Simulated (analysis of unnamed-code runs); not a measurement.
# Polaron hop: hole on Mn in Li₂MnF₅

In Li₂MnF₅ (C2/c) one electron was removed, and the hole traps itself on a Mn atom with the lattice distorted round it. The picture follows the energy (PBEsol+U, 64 atoms) while all atoms move in a straight line from the structure with the hole on one atom to that with it on another, 3.7 Å away, keeping the lowest state found at each point.

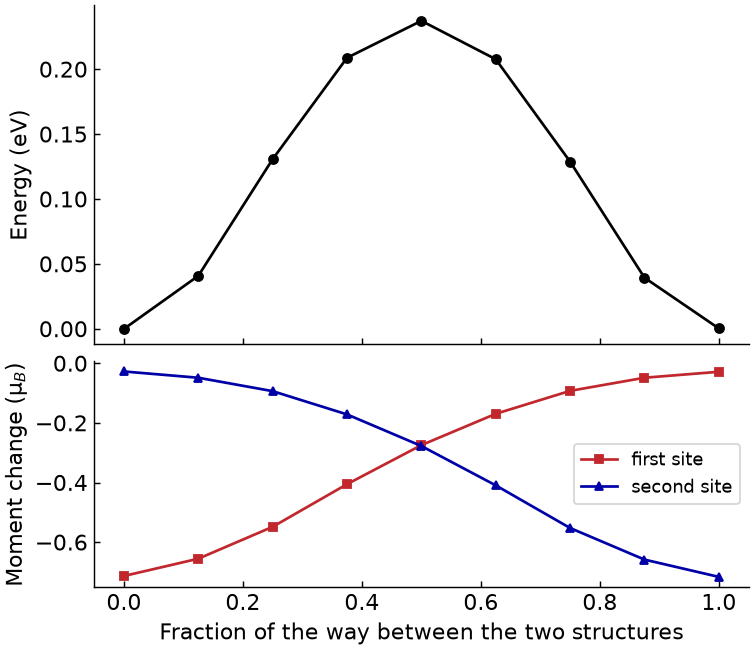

The energy rises to 0.24 eV halfway, and both ends are alike. At the start the hole sits on the first Mn atom, whose moment differs from that in the host by −0.71 μB; at the end it sits on the second. At the top both atoms share it (−0.27 and −0.28 μB). The host's moments were all set parallel; with another order the hop can cost something else. The straight line between the structures isn't the lowest path, and only a few of its points were run, so this is a rough figure for the barrier. Both the trapping and the barrier depend on the U that was chosen. The host's structure is taken as given; whether Li₂MnF₅ has it at room conditions isn't tested.

Values given without a source come from calculations.

Measured cost of this study's runs, whether or not they are used above (PBEsol+U, spin-polarised, Li2MnF5, cutoff 420 eV), all on 4 threads of Arm Neoverse V2, shared host:

| run | atoms | charge | k-mesh | runs | wall time |
| --- | --- | --- | --- | --- | --- |
| cell relaxation | 16 | 0 | 7×7×4 | 1 | 2.9 min |
| relaxation of atoms | 64 | 0 | 1×1×1 | 1 | 41 s |
| relaxation of atoms | 64 | +1 | 1×1×1 | 2 | 89 to 100 s each |
| SCF, from a saved state | 64 | +1 | 1×1×1 | 10 | 13 to 20 s each |
| SCF | 64 | +1 | 1×1×1 | 1 | 31 s |

Each time is that of one step. Some steps read the files of earlier runs, which need not all be listed here.
